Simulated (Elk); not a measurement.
# Collinear magnetic orders of EuCo2Pb2 with Elk, part 3 of 3

A self-consistent run ends on one state, which hangs on the start. Several orders of EuCo2Pb2 are started in Elk and their energies compared.

Elk 11.2.3 (patched build); LDA (Perdew-Wang); all-electron APW+lo, Dirac cores, scalar-relativistic bands.

So far. Step 4 (Order 3, typed as ferri ++-): It lies level with the first start, and its largest moment is 6.71 μB against 6.71 μB. Step 5 (Start 4: no spin polarisation): It lies 1908 meV a seeded atom over the first start.

**6. An attempt with other settings**

A slip in the input shows what the program catches and what it lets pass.

The input, elk.in:

```
tasks
  0

xctype
  3

rgkmax
  7.0

nempty
  3

swidth
  0.005

reducebf
  0.6

epsengy
  1e-05

maxscl
  75

lmaxi
  2

lmaxapw
  6

lmaxo
  4

spinpol
  .true.

sppath
  './'

avec
  -4.01480252026 4.01480252026 10.11838546649
  4.01480252026 -4.01480252026 10.11838546649
  4.01480252026 4.01480252026 -10.11838546649

atoms
  3
  'Eu.in'
  1
  0.0000000000 0.0000000000 0.0000000000   0.000000 0.000000 0.000000
  'Pb.in'
  2
  0.3731859200 0.3731859200 0.0000000000   0.000000 0.000000 0.000000
  0.6268140800 0.6268140800 0.0000000000   0.000000 0.000000 0.000000
  'Co.in'
  2
  0.7500000000 0.2500000000 0.5000000000   0.000000 0.000000 0.000000
  0.2500000000 0.7500000000 0.5000000000   0.000000 0.000000 0.000000

ngridk
  6 6 6
```

The run is started by

```sh
$ OMP_NUM_THREADS=2 elk
```

Numbers of over 12 decimals in the logs are rounded to 6 here.

Log:

```text
Warning(init1): few empty states an atom for a second variation :    3.000000000
 they are its basis, with spin, DFT+U, afieldc (12 by default), in Hartree-Fock and RDMFT; 30 and more for pressures
Warning(gndstate): core states of species 2 leak from the muffin-tin :   0.7825350081E-02
Warning(gndstate): core states of species 3 leak from the muffin-tin :   0.9933534561E-03

--- INFO.OUT ---
┌─────────────────────────┐
│ Elk code version 11.2.3 │
└─────────────────────────┘

All units are atomic (Hartree, Bohr, etc.)

┌─────────────────────────────────────────────────┐
│ Ground-state run starting from atomic densities │
└─────────────────────────────────────────────────┘

Lattice vectors :
  -4.014802520       4.014802520       10.11838547
   4.014802520      -4.014802520       10.11838547
   4.014802520       4.014802520      -10.11838547

Species : 1 (Eu)
 parameters loaded from : Eu.in
 name : europium
 nuclear charge    :   -63.00000000
 electronic charge :    63.00000000
 atomic mass :    277013.4259
 muffin-tin radius :    2.800000000
 number of radial points in muffin-tin :    697
 inner part over the whole radius :   0.9899008687E-02
 number on inner part of muffin-tin    :    499
 approximate nuclear radius :   0.9548609764E-04
 number of mesh points to nuclear radius :    256
 atomic positions (lattice), magnetic fields (Cartesian) :
  1 :   0.00000000  0.00000000  0.00000000    0.00000000  0.00000000  0.00000000

Species : 2 (Pb)
 parameters loaded from : Pb.in
 name : lead
 nuclear charge    :   -82.00000000
 electronic charge :    82.00000000
 atomic mass :    377702.4943
 muffin-tin radius :    2.404753578
 number of radial points in muffin-tin :    697
 inner part over the whole radius :   0.9956569530E-02
 number on inner part of muffin-tin    :    499
 approximate nuclear radius :   0.1047603524E-03
 number of mesh points to nuclear radius :    266
 atomic positions (lattice), magnetic fields (Cartesian) :
  1 :   0.37318592  0.37318592  0.00000000    0.00000000  0.00000000  0.00000000
  2 :  -0.37318592 -0.37318592  0.00000000    0.00000000  0.00000000  0.00000000

Species : 3 (Co)
 parameters loaded from : Co.in
 name : cobalt
 nuclear charge    :   -27.00000000
 electronic charge :    27.00000000
 atomic mass :    107428.6517
 muffin-tin radius :    2.271039067
 number of radial points in muffin-tin :    497
 inner part over the whole radius :   0.9847108466E-02
 number on inner part of muffin-tin    :    350
 approximate nuclear radius :   0.7243775530E-04
 number of mesh points to nuclear radius :    168
 atomic positions (lattice), magnetic fields (Cartesian) :
  1 :  -0.25000000  0.25000000  0.50000000    0.00000000  0.00000000  0.00000000
  2 :   0.25000000 -0.25000000  0.50000000    0.00000000  0.00000000  0.00000000

Total number of atoms per unit cell :    5
Total muffin-tin volume :    306.5813887
 ratio of muffin-tin to unit cell volume :   0.4699440978

Spin treatment :
 spin-polarised
 global magnetic field (Cartesian) :    0.000000000       0.000000000       0.000000000
 collinear magnetisation in z-direction

Number of Bravais lattice symmetries :   16
Number of crystal symmetries         :   16
Crystal has inversion symmetry
Real symmetric eigensolver will be used

k-point grid :      6     6     6
k-point offset :    0.000000000       0.000000000       0.000000000
k-point set is reduced with full crystal symmetry group
Total number of k-points :       30

Muffin-tin radius times maximum |G+k| :    7.000000000
 using average radius
Maximum |G+k| for APW functions       :    2.880282627
Maximum (1/2)|G+k|²                   :    4.148014006
Maximum |G| for potential and density :    12.00000000
Constant for pseudocharge density :    8
 order of it for each species :   13  13  13
 order of it for pair densities of each species (exact exchange by exxq0 0: 13) :   13   9   8
Radial integration step length :    1

G-vector grid sizes :     45    45    45
Number of G-vectors :    19035

Maximum angular momentum used for
 APW functions            :    6
 outer part of muffin-tin :    4
 inner part of muffin-tin :    2

Number of empty states         :     15
Total number of valence states :    106
Total number of core states    :    206

Third-order local-orbitals added for an l without core states : T
Total number of local-orbitals :    108

Exchange-correlation functional :      3     0     0
 Perdew-Wang/Ceperley-Alder, Phys. Rev. B 45, 13244 (1992)
 gradient requirement :    0
 local density approximation (LDA)

Smearing type :    3
 Fermi-Dirac
Smearing width :   0.5000000000E-02
Effective electronic temperature (K) :    1578.875124

Mixing type :    3
 Broyden mixing, J. Phys. A: Math. Gen. 17, L317 (1984)

Kohn-Sham potential initialised from atomic data

┌──────────────────────────────┐
│ Self-consistent loop started │
└──────────────────────────────┘

[... earlier loops left out ...]

┌──────────────────┐
│ Loop number : 43 │
└──────────────────┘

Energies :
 Fermi                       :     0.310787
 sum of occupied eigenvalues :     -34136.054465573
 electron kinetic            :      63311.387847186
 core electron kinetic       :      62594.502139867
 Coulomb                     :     -117664.56781762
 Coulomb potential           :     -95976.057389965
 nuclear-nuclear             :     -4903.6092196837
 electron-nuclear            :     -129653.41717990
 Hartree                     :      16892.458581968
 Madelung                    :     -69676.539122635
 xc potential                :     -1471.3849227931
 xc effective B-field        :      0.000000
 external B-field            :      0.000000
 exchange                    :     -1080.4723071669
 correlation                 :     -28.218226221350
 electron entropic           :    -0.53481163485805E-01
 total energy                :     -55461.923984984
 (external B-field energy excluded from total)

Density of states at Fermi energy :    735.1524939
 (states/Hartree/unit cell)

Estimated indirect band gap :   0.6573293630E-04
 from k-point 3 to k-point 21
Estimated direct band gap   :   0.2038904799E-03
 at k-point 8

Charges :
 core                        :    206.0000000
 valence                     :    75.00000000
 interstitial                :    8.645190342
 muffin-tins (core leakage)
  species : 1 (Eu)
   atom 1                    :    61.06795625     (  0.1216067272E-04)
  species : 2 (Pb)
   atom 1                    :    79.65788875     (  0.7825350081E-02)
   atom 2                    :    79.65788875     (  0.7825350081E-02)
  species : 3 (Co)
   atom 1                    :    25.98553796     (  0.9933534561E-03)
   atom 2                    :    25.98553796     (  0.9933534561E-03)
 total in muffin-tins        :    272.3548097
 total calculated charge     :    280.9728314
 total charge                :    281.0000000
 error                       :   0.2716859541E-01

Moments :
 interstitial                :  -0.3238611229E-18
 muffin-tins
  species : 1 (Eu)
   atom 1                    :  -0.1848465512E-17
  species : 2 (Pb)
   atom 1                    :  -0.3013370088E-17
   atom 2                    :  -0.3013370088E-17
  species : 3 (Co)
   atom 1                    :  -0.2843782327E-17
   atom 2                    :  -0.2843782327E-17
 total in muffin-tins        :  -0.1356277034E-16
 total moment                :  -0.1388663147E-16

┌──────────────────────────────┐
│ Self-consistent loop stopped │
└──────────────────────────────┘

Warning : core states of species 2 leak from the muffin-tin :   0.7825350081E-02

Warning : core states of species 3 leak from the muffin-tin :   0.9933534561E-03

Wrote STATE.OUT
```

The job ended after 3.3 min (2 threads of Intel Xeon Platinum 8488C (Sapphire Rapids), shared host; peak memory 0.2 GiB; 6.2 min of CPU time).

The run converged, to whatever state an unseeded start reaches.

The fault in the input: no seed field for a magnet.

The largest moment is 0 μB against 6.71 μB in the first run, and the free energy lies +5.72 eV from it.

Without a seed both spins stay alike by symmetry, so no moment can form.

**7. Energies of the orders**

These are free energies at a smearing of 0.136 eV, so its entropy term is in the differences. They are divided by the number of seeded atoms, so that cells of unlike size compare.

Orders:

```tsv
start	final state	typed order kept	energy over the lowest (meV a seeded atom)	largest sphere moment (μB)	net moment (μB a primitive cell)	DOS at the Fermi level (states/eV a primitive cell)	mesh matched	CPU time (s)
ferro +++	ferromagnetic	no	0	6.709	6.928	5.091	yes	480
ferri +--	ferromagnetic	no	0.0518	6.709	6.928	5.091	yes	491.8
ferri ++-	ferromagnetic	no	0.08485	6.709	6.929	5.094	yes	587.2
no spin polarisation	non-magnetic	-	1908	0	0	27.02	yes	90.19
```

**8. Orbital moments**

Orbital moments arise only with spin–orbit coupling, and measured moments hold them.

The run goes on from the saved lowest state, with the moments along the z axis of the cell.

The input, elk.in:

```
tasks
  1
  15

xctype
  3

rgkmax
  7.0

nempty
  3

swidth
  0.005

reducebf
  0.6

epsengy
  1e-05

maxscl
  100

lmaxi
  3

lmaxapw
  6

lmaxo
  4

spinpol
  .true.

spinorb
  .true.

cmagz
  .true.

sppath
  './'

avec
  -4.01480252026 4.01480252026 10.11838546649
  4.01480252026 -4.01480252026 10.11838546649
  4.01480252026 4.01480252026 -10.11838546649

atoms
  3
  'Eu.in'
  1
  0.0000000000 0.0000000000 0.0000000000   0.000000 0.000000 -0.000500
  'Pb.in'
  2
  0.3731859200 0.3731859200 0.0000000000   0.000000 0.000000 0.000000
  0.6268140800 0.6268140800 0.0000000000   0.000000 0.000000 0.000000
  'Co.in'
  2
  0.7500000000 0.2500000000 0.5000000000   0.000000 0.000000 -0.000200
  0.2500000000 0.7500000000 0.5000000000   0.000000 0.000000 -0.000200

ngridk
  6 6 6
```

The run is started by

```sh
$ OMP_NUM_THREADS=2 elk
```

Log:

```text
Warning(gndstate): core states of species 2 leak from the muffin-tin :   0.7823877217E-02
Warning(gndstate): core states of species 3 leak from the muffin-tin :   0.9943860010E-03
Warning(chksvso): spin-orbit splittings by the second variation are low [figures from our tests cut]: local-orbitals by j (lorbdm 7 and 8, zora) mend levels alone
Warning(init1): few empty states an atom for a second variation :    3.000000000
 they are its basis, with spin, DFT+U, afieldc (12 by default), in Hartree-Fock and RDMFT; 30 and more for pressures

--- INFO.OUT ---
┌─────────────────────────┐
│ Elk code version 11.2.3 │
└─────────────────────────┘

All units are atomic (Hartree, Bohr, etc.)

┌──────────────────────────────────────────┐
│ Ground-state run resuming from STATE.OUT │
└──────────────────────────────────────────┘

Lattice vectors :
  -4.014802520       4.014802520       10.11838547
   4.014802520      -4.014802520       10.11838547
   4.014802520       4.014802520      -10.11838547

Species : 1 (Eu)
 parameters loaded from : Eu.in
 name : europium
 nuclear charge    :   -63.00000000
 electronic charge :    63.00000000
 atomic mass :    277013.4259
 muffin-tin radius :    2.800000000
 number of radial points in muffin-tin :    697
 inner part over the whole radius :   0.9899008687E-02
 number on inner part of muffin-tin    :    499
 approximate nuclear radius :   0.9548609764E-04
 number of mesh points to nuclear radius :    256
 atomic positions (lattice), magnetic fields (Cartesian) :
  1 :   0.00000000  0.00000000  0.00000000    0.00000000  0.00000000  0.00000000

Species : 2 (Pb)
 parameters loaded from : Pb.in
 name : lead
 nuclear charge    :   -82.00000000
 electronic charge :    82.00000000
 atomic mass :    377702.4943
 muffin-tin radius :    2.404753578
 number of radial points in muffin-tin :    697
 inner part over the whole radius :   0.9956569530E-02
 number on inner part of muffin-tin    :    499
 approximate nuclear radius :   0.1047603524E-03
 number of mesh points to nuclear radius :    266
 atomic positions (lattice), magnetic fields (Cartesian) :
  1 :   0.37318592  0.37318592  0.00000000    0.00000000  0.00000000  0.00000000
  2 :  -0.37318592 -0.37318592  0.00000000    0.00000000  0.00000000  0.00000000

Species : 3 (Co)
 parameters loaded from : Co.in
 name : cobalt
 nuclear charge    :   -27.00000000
 electronic charge :    27.00000000
 atomic mass :    107428.6517
 muffin-tin radius :    2.271039067
 number of radial points in muffin-tin :    497
 inner part over the whole radius :   0.9847108466E-02
 number on inner part of muffin-tin    :    350
 approximate nuclear radius :   0.7243775530E-04
 number of mesh points to nuclear radius :    168
 atomic positions (lattice), magnetic fields (Cartesian) :
  1 :  -0.25000000  0.25000000  0.50000000    0.00000000  0.00000000  0.00000000
  2 :   0.25000000 -0.25000000  0.50000000    0.00000000  0.00000000  0.00000000

Total number of atoms per unit cell :    5
Total muffin-tin volume :    306.5813887
 ratio of muffin-tin to unit cell volume :   0.4699440978

Spin treatment :
 spin-polarised
 spin-orbit coupling
 global magnetic field (Cartesian) :    0.000000000       0.000000000       0.000000000
 collinear magnetisation in z-direction

Number of Bravais lattice symmetries :   16
Number of crystal symmetries         :    8
Crystal has inversion symmetry
Real symmetric eigensolver will be used

k-point grid :      6     6     6
k-point offset :    0.000000000       0.000000000       0.000000000
k-point set is reduced with full crystal symmetry group
Total number of k-points :       36

Muffin-tin radius times maximum |G+k| :    7.000000000
 using average radius
Maximum |G+k| for APW functions       :    2.880282627
Maximum (1/2)|G+k|²                   :    4.148014006
Maximum |G| for potential and density :    12.00000000
Constant for pseudocharge density :    8
 order of it for each species :   13  13  13
 order of it for pair densities of each species (exact exchange by exxq0 0: 13) :   13   9   8
Radial integration step length :    1

G-vector grid sizes :     45    45    45
Number of G-vectors :    19035

Maximum angular momentum used for
 APW functions            :    6
 outer part of muffin-tin :    4
 inner part of muffin-tin :    3

Number of empty states         :     15
Total number of valence states :    106
Total number of core states    :    206

Third-order local-orbitals added for an l without core states : T
Total number of local-orbitals :    108

Exchange-correlation functional :      3     0     0
 Perdew-Wang/Ceperley-Alder, Phys. Rev. B 45, 13244 (1992)
 gradient requirement :    0
 local density approximation (LDA)

Smearing type :    3
 Fermi-Dirac
Smearing width :   0.5000000000E-02
Effective electronic temperature (K) :    1578.875124

Mixing type :    3
 Broyden mixing, J. Phys. A: Math. Gen. 17, L317 (1984)

Potential read in from STATE.OUT

┌──────────────────────────────┐
│ Self-consistent loop started │
└──────────────────────────────┘

[... earlier loops left out ...]

┌──────────────────┐
│ Loop number : 15 │
└──────────────────┘

Energies :
 Fermi                       :     0.309099
 sum of occupied eigenvalues :     -34133.480776112
 electron kinetic            :      63311.517234867
 core electron kinetic       :      62593.933547837
 Coulomb                     :     -117664.61263031
 Coulomb potential           :     -95973.134635959
 nuclear-nuclear             :     -4903.6092196837
 electron-nuclear            :     -129656.42403601
 Hartree                     :      16895.420625388
 Madelung                    :     -69678.045312328
 xc potential                :     -1471.3245997855
 xc effective B-field        :    -0.538778
 external B-field            :      0.000000
 exchange                    :     -1080.8557384364
 correlation                 :     -28.188467158255
 electron entropic           :    -0.12564141274295E-01
 total energy                :     -55462.152165176
 (external B-field energy excluded from total)

Density of states at Fermi energy :    140.2024842
 (states/Hartree/unit cell)

Estimated indirect band gap :   0.9825291508E-03
 from k-point 13 to k-point 26
Estimated direct band gap   :   0.3118256709E-02
 at k-point 18

Charges :
 core                        :    206.0000000
 valence                     :    75.00000000
 interstitial                :    8.549843649
 muffin-tins (core leakage)
  species : 1 (Eu)
   atom 1                    :    61.15177245     (  0.1333366956E-04)
  species : 2 (Pb)
   atom 1                    :    79.66058917     (  0.7823877217E-02)
   atom 2                    :    79.66058917     (  0.7823877217E-02)
  species : 3 (Co)
   atom 1                    :    25.98860279     (  0.9943860010E-03)
   atom 2                    :    25.98860279     (  0.9943860010E-03)
 total in muffin-tins        :    272.4501564
 total calculated charge     :    280.9749853
 total charge                :    281.0000000
 error                       :   0.2501472978E-01

Moments :
 interstitial                :   0.2461486712
 muffin-tins
  species : 1 (Eu)
   atom 1                    :    6.658030882
  species : 2 (Pb)
   atom 1                    :   0.3189496715E-02
   atom 2                    :   0.3189496715E-02
  species : 3 (Co)
   atom 1                    :  -0.1541869084E-01
   atom 2                    :  -0.1541869084E-01
 total in muffin-tins        :    6.633572494
 total moment                :    6.879721165

┌──────────────────────────────┐
│ Self-consistent loop stopped │
└──────────────────────────────┘

Warning : core states of species 2 leak from the muffin-tin :   0.7823877217E-02

Warning : core states of species 3 leak from the muffin-tin :   0.9943860010E-03

Wrote STATE.OUT
```

It took 6.8 min on 2 threads; peak memory 0.25 GiB; 13 min of CPU time.

Spin moment in the muffin-tin sphere by atom:

```tsv
atom	spin moment in the muffin-tin sphere (μB)
Eu1	6.66
Pb2	0.00
Pb3	0.00
Co4	-0.02
Co5	-0.02
```

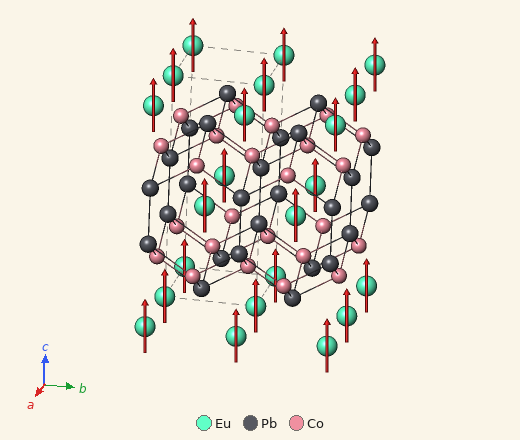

Spin moment in the muffin-tin sphere as arrows, the longest 6.66 μB. Up and down stand for the sign. Arrows give size and sign along the axis of quantisation, drawn up and down the page. 2×2×1 conventional cells are drawn. Some periodic images of atoms are drawn too.

This step gave:

```yaml
density_of_states_at_the_fermi_level: 5.152 states/eV/cell
moment_between_the_spheres: 0.2461 μB
magnetization: 6.880 μB
final_state: ferromagnetic
```

The moments seeded on 2 Co atoms fell under 0.15 μB.

Orbital moment <L> in the sphere by atom:

```tsv
atom	x (μB)	y (μB)	z (μB)	size
Eu1	0.000	0.000	-0.242	0.242
Pb2	0.000	0.000	0.001	0.001
Pb3	0.000	0.000	0.001	0.001
Co4	0.000	0.000	0.008	0.008
Co5	0.000	0.000	0.008	0.008
```

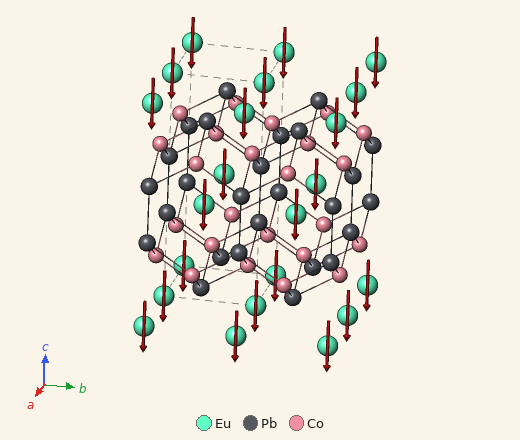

Orbital moment <L> in the sphere as arrows, the longest 0.242 μB. 2×2×1 conventional cells are drawn. Some periodic images of atoms are drawn too.

**9. Results**

| Quantity | Value |
| --- | --- |
| lowest state found | ferromagnetic (typed ferro +++) |
| largest site moment | 6.71 μB |
| next state | non-magnetic, 1908 meV a seeded atom higher |
| energy gained by spin polarisation | 1908 meV a seeded atom |
| with spin–orbit coupling: largest spin moment and its orbital moment | 6.66 and -0.242 μB |

**Reading.** The lowest state found is ferromagnetic, reached from the start ferro +++, with moments up to 6.71 μB. All starts that keep moments end in one and the same state, so no two orders were compared. The divisor counts seeded atoms that end without a moment (2 of 3 in the lowest run); counted by the atoms that keep one, the energies are 3 times larger. The shell is near half filling, so the orbital moment is small beside the spin. A half-filled f shell should have none: without a U, f states near the Fermi level give this artefact. Only 4 starts are shown; other collinear patterns, canted and longer-period orders are not. The f shell is half filled, so the spin-only picture is fair. Without a U the functional spreads the 4f electrons too much, so the state and its energies are unreliable.

[Logs and program files are shortened in this print: banners, set-up blocks, solver, clock and traceback lines can be left out without a mark of their own.]

[Logs are printed without paths, hosts, clocks, repeated set-up lines and the standing remarks that a program may print on its own settings, such as how far it seeks lower states.]

[Hosts, paths, dates, database ids (printed as entryN), source tags and the programs' standing remarks are cut or masked in the printed files.]

[Where a cell is said to come from a database of computed structures, the database is the Materials Project.]
